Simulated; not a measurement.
# The substitutional impurity Na_C in C (Fd-3m) at charge −2, part 3 of 3

How does the lattice of C (Fd-3m) respond to Na_C at charge −2, and which states lie at the filling edge? The model is a cell of 128 host atoms with 1 C taken out and 1 Na put in.

Plane-wave PAW DFT, PBEsol; relaxation and single points of a defect supercell at fixed charge in a uniform background.

So far: Set-up; Geometry, PBEsol; Relaxation.

## (4) Levels and charges at this geometry

Level of this step: plane-wave PAW DFT, PBEsol; single point of a charged defect supercell on the structure relaxed with PBEsol; PAW set soft_1.

The relaxed structure is kept and the sampling changed to a 2×2×2 shifted mesh. This run also reports how far each state near the gap is spread, and the spin density at the nuclei.

The sampling is now a 2×2×2 shifted mesh.

qm2_M1.point/input.yaml reads:

```yaml
crystal:
  checkpoint: "../qm2_M1.relax_smeared.run"
  host: checkpoint
total_charge: -2
basis:
  ecutwfc: 420
  xc_grid: 2
hamiltonian:
  xc: pbesol
  pseudopotentials: { kind: paw, paw: { folder: soft_1 }, xc_functional: pbe }
kpoints:
  mp_grid: { grid: [2, 2, 2], shift: [0.5, 0.5, 0.5] }
magnetization:
  spin_polarized: true
  initial_magnetization: 1
  spin_locking: { lock_magnetization: hard }
scf:
  occupations: { method: fermi_dirac, width: 0.01 }
  max_iter: 100
output:
  forces: true
  eigenvalues: true
  charged_corrections:
    epsilon: 5.87
    static_epsilon: 5.87
    defect_position: [0.5, 0.5, 0.5]
  eigenstates: { localisation: true }
  populations: true
  efg: {}
checkpoint:
  read: "../qm2_M1.relax_smeared.run"
  write: "../qm2_M1.point.run"
  compress: false
  write_wavefunctions: false
  write_every: 100000
```

The run is started by

```sh
$ dft run input.yaml --threads 4 --pin off --max-ram 15073MiB --backend cpu --events-out ev --progress --plain --runs-dir out
```

Numbers of over 12 decimals in the logs are rounded to 6 here.

Output:

```text
[...]
crystal.checkpoint: the structure is that of <dir>, a `relax` run, at its step 13: its result, under pbesol at a charge of -2 e; 128 atoms read, 0 with a starting moment; crystal.structure_sha256 for this input is
[...]
Crystal: 128 atoms, lattice volume = 718.100 Å³
Basis set: ecut = 420 eV, 14163 PW (Γ), exchange–correlation on 144×144×144 points (8 copies of the dense FFT grid, shifted against one another)
Bands: 388, of which v1, the nominal top of the filled ones, is band 260 counted from 1 (259 counted from 0)
Symmetry: 1 space group operations
[...]
k-points: 4 of 8 (time reversal used)
[...]
SCF iter  15: F=-32757.790410 eV  HF=-32757.790410 eV  |F-HF|=1.57e-9  |Δ(HF+E_count)|=  7.28e-11  Δρ=3.66e-7 (↑3.07e-8 ↓3.66e-7)  dr2=1.99e-9  dr2_m=2.21e-10  M=1.000 μB ∫|m|=1.103 μB  ethr=1.04e-12  ⟨swp⟩=2.0  Hψ=5210  notcnv=0
SCF 1 converged in 15 iterations: F = -32757.790410 eV  dr2 = 1.99e-9
[...]
SCF converged after 15 iterations
Stability checked in part: among states of this total moment the steps that led to this state did not find it unstable. No probe was made; neither looks for a lower state of another moment (fixed_total_moment; see scf.lower_state_search)
Magnetization: 1.0000 μB (260.0000 up, 259.0000 down)
Absolute magnetization: 1.1037 μB (∫|ρ↑−ρ↓|, with the PAW one-centre terms)
[...]
Per-site moments (μB) at R_I (Å): [(-5.916851566370513e-5, 0.634641), (0.00016885, 0.634205), (-6.82504428829638e-5, 0.634019), [... 125 left out ...]
Free energy (F): -32757.790410 eV
[...]
Internal energy: -32757.779043 eV  (E = F + TS)
E sigma→0 (E₀):  -32757.784726 eV
Entropy (-TS):   -0.011367 eV (-0.089 meV/atom)
Fermi energy:    16.236599 (↑ 16.934144, ↓ 16.236599) eV
[...]
--- Forces (eV/Å), atoms counted from 1 ---
  atom   1  C      0.03649668     0.03589130     0.03554691
  atom   2  C     -0.03389504    -0.03463411    -0.03411283
  [... 51 atoms left out ...]
  atom  54  C     -0.14106968     0.07469345     0.08093439
  [... 6 atoms left out ...]
  atom  61  C      0.03534240     0.01832909    -0.05075597
  [... 16 atoms left out ...]
  atom  78  C      0.07160222    -0.13595319     0.07241072
  [... 5 atoms left out ...]
  atom  84  C      0.08077302     0.07440394    -0.14093368
  atom  85  Na     0.09178794     0.10602016     0.09403832
  atom  86  C     -0.08630562    -0.09223348    -0.08888165
  atom  87  C      0.05137562     0.05004584    -0.20856577
  [... 3 atoms left out ...]
  atom  91  C     -0.04749065     0.01789738     0.03495545
  [... 1 atom left out ...]
  atom  93  C      0.05152853    -0.20762866     0.05128384
  [... 23 atoms left out ...]
  atom 117  C     -0.20989732     0.04895695     0.05022362
  [... 11 atoms left out ...]
  max |Σ_I F_I| component: 2.87e-5 eV/Å
--- PAW observables at the nuclei: V_zz in 10²¹ V/m², potentials from the cell's mean, atoms counted from 1 ---
  [... 106 lines on atoms farther from the defect left out ...]
  atom  54  C  V_zz =    -5.839424   η = 0.0168   by run symmetry: allowed
            electrostatic potential = -422.259936 V   contact ρ = 859.267666 e/Å³   contact ρ_s (e/Å³): all electrons +0.093279, valence +0.274927
  [... 12 lines on atoms farther from the defect left out ...]
  atom  61  C  V_zz =    -1.120326   η = 0.0612   by run symmetry: allowed
[...]
atom  78  C  V_zz =    -5.876158   η = 0.0173   by run symmetry: allowed
[...]
atom  84  C  V_zz =    -5.845964   η = 0.0169   by run symmetry: allowed
[...]
atom  85  Na V_zz =    -0.497809   η = 0.0746   by run symmetry: allowed
[...]
atom  86  C  V_zz =    -6.789049   η = 0.0009   by run symmetry: allowed
[...]
atom  87  C  V_zz =    -1.350215   η = 0.1235   by run symmetry: allowed
[...]
atom  91  C  V_zz =    -1.121614   η = 0.0617   by run symmetry: allowed
[...]
atom  93  C  V_zz =    -1.350306   η = 0.1260   by run symmetry: allowed
[...]
atom 117  C  V_zz =    -1.350554   η = 0.1231   by run symmetry: allowed
[...]
--- Charged-cell corrections in eV (Makov–Payne, q = -2.000 e, ε = 5.870) ---
[...]
E_corr1          = +1.582420  (monopole, q²α_M/2εL)
[...]
--- Band table (eV; the first three rows and the last of 8) ---
[...]
[... further k-points left out ...]
--- Löwdin populations: 128 sites ---
  site symbol       q [e]    m [muB]
     0      C      3.9973    -0.0001
     1      C      3.9984     0.0002
  [... 51 atoms left out ...]
    53      C      4.3379     0.2348
  [... 6 atoms left out ...]
    60      C      3.9891    -0.0055
  [... 16 atoms left out ...]
    77      C      4.3407     0.2290
  [... 5 atoms left out ...]
    83      C      4.3384     0.2338
    84     Na      8.2158     0.0055
    85      C      4.4050     0.0869
    86      C      3.9841    -0.0016
  [... 3 atoms left out ...]
    90      C      3.9891    -0.0055
  [... 1 atom left out ...]
    92      C      3.9843    -0.0016
  [... 23 atoms left out ...]
   116      C      3.9841    -0.0015
  [... 11 atoms left out ...]
  spilling = 0.003408 (of n_electrons = 519.000000)
```

The job ended after 4.6 min (4 threads of Arm Neoverse V2, shared host; peak memory 5.5 GiB).

Under PBEsol at a 2×2×2 shifted mesh the largest force component on this structure is 0.21 eV/Å, so it isn't at rest in these settings.

From eigenstates.tsv, first k-point; energies on the run's zero. The participation number counts the atoms that a state is spread over, of 128; bands count from 0.

```
spin  band  energy (eV)  occupation  participation  largest share on  share
down   254       13.121        1.00          121.1               C80   0.01
down   255       13.121        1.00          121.1               C92   0.01
down   256       14.176        1.00           14.5               C78   0.12
down   257       16.023        1.00            6.0               C86   0.39
down   258       16.233        0.58            7.4               C78   0.33
down   259       16.235        0.55            7.4               C54   0.27
down   260       18.010        0.00          109.7               C52   0.01
down   261       18.011        0.00          109.8              C101   0.01
down   262       18.077        0.00          113.7                C9   0.02
down   263       18.078        0.00          114.1               C94   0.02
down   264       18.079        0.00          112.4               C43   0.02
  up   254       13.104        1.00          119.9               C80   0.01
  up   255       13.104        1.00          119.9               C84   0.01
  up   256       13.879        1.00           14.2               C54   0.13
  up   257       15.829        1.00            5.6               C86   0.40
  up   258       15.849        1.00            7.3               C54   0.27
  up   259       15.854        1.00            6.8               C78   0.35
  up   260       18.002        0.00          110.3               C52   0.01
  up   261       18.003        0.00          110.4               C31   0.01
  up   262       18.070        0.00          113.9                C9   0.02
  up   263       18.070        0.00          114.1               C94   0.01
  up   264       18.073        0.00          112.4               C43   0.02
```

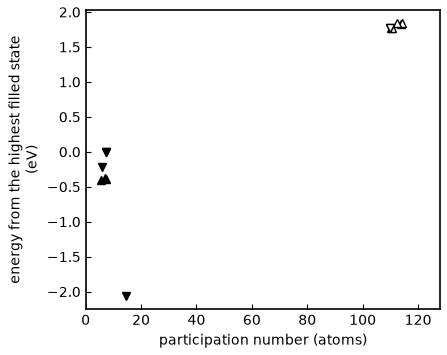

States next to the filling edge at the first k-point: energy against spread. Filled marks are occupied, open marks empty; triangles up and down are the spins.

Valence electrons by atom (Löwdin), nearest atoms first, with the excess over far atoms of the same element, which can also hold differences between inequivalent host sites (the log counts sites from 0):

```
atom  distance from the centre (Å)  electrons  excess
Na85                          0.08      8.216       -
 C86                          1.84      4.405   0.407
 C54                          1.90      4.338   0.339
 C84                          1.90      4.338   0.340
 C78                          1.91      4.341   0.342
 C93                          2.53      3.984  -0.014
 C87                          2.53      3.984  -0.014
C117                          2.54      3.984  -0.014
```

The largest moments in the atoms' spheres: C54 0.10, C84 0.10, C78 0.10, C86 0.04, Na85 0.03, C24 0.01 μB.

Contact couplings A = (2/3) μ0 ge μB gN μN ρs / (2S h), for each element's most abundant magnetic isotope:

```
atom  isotope  distance from the centre (Å)  contact spin density (e/Å³)  A (MHz)
 C54      13C                          1.90                       0.0933     15.5
 C84      13C                          1.90                       0.0932     15.5
 C78      13C                          1.91                       0.0931     15.5
 C22      13C                          3.90                       0.0812     13.5
 C82      13C                          3.90                       0.0809     13.5
 C70      13C                          3.90                       0.0794     13.2
 C30      13C                          3.89                       0.0663     11.1
Na85     23Na                          0.08                      -0.0630    -11.0
 C90      13C                          3.90                       0.0661     11.0
 C24      13C                          3.90                       0.0656     10.9
```

From the caveats of place-levels on the PBEsol run of this state at a 2×2×2 shifted mesh, each cut to its opening words:

- charge −2 (1 μB): it parts from the run that its charge is read beside by 2 carriers, of which the mean alone is read, by its potential at epsilon 5.87, taken for that of held [...]
- charge −2 (1 μB): its alignment with the host at atomic sites is doubtful: the mean over the far sites moves by +0.0794 eV from their farther parts to their nearer, more than [...]

## (5) Results

| Item | Value |
| --- | --- |
| charge | −2 |
| total moment | 1.00 μB, locked in the input |
| energy gained in the first finished relaxation of this state as set up | 17.20 eV, from the randomly displaced start |
| largest displacement from the ideal sites | 0.37 Å |
| neighbours of Na85 | C 1.88, C 1.88, C 1.88, C 1.92, C 2.48, C 2.48, C 2.48 Å |
| correction by place-levels, image charge and alignment (PBEsol) | 1.33 eV |
| move of Na85 off its site | 0.08 Å |
| states at the filling edge | filled in part |

At charge −2 the cell relaxes by 17.20 eV from its start (a figure that depends in part on that start) in its first finished relaxation; after the last one (PBEsol) atoms stand up to 0.37 Å from the ideal sites. place-levels (PBEsol) holds charge −2 at 1 μB, and puts (−1/−2) at 3.53 eV above the valence top, with a gap of 4.02 eV. The energy fell by 17.197 eV from the randomly displaced start; against the sites as typed, C54 ends farthest off, by 0.37 Å, once the mean shift is taken out. Against a neutral run at the same places, place-levels reads the difference in charge as narrow (1.42 Å where it is widest against the cell, wide from 1.42 Å); the carrier so read can be that of either run. Under PBEsol at a 2×2×2 shifted mesh, some levels at the filling edge are filled in part, under a smearing of 0.01 eV. Fixed occupations did not converge here, and a width of 0.01 eV did. Keep in mind: PBEsol makes the gap too small and tends to spread out bound carriers; force components of up to 0.21 eV/Å remain in a run at the final settings.

[Logs are printed without paths, hosts, clocks, repeated set-up lines and the standing remarks that a program may print on its own settings, such as how far it seeks lower states.]

[Hosts, paths, dates, database ids (printed as entryN), source tags and the programs' standing remarks are cut or masked in the printed files.]

[A defect's name tells the site on which it was built; relaxed atoms can leave that site.]

[For some hosts the program warned that the k-mesh of the response run may be too coarse for force constants and the static dielectric constant; such warnings are not shown here.]
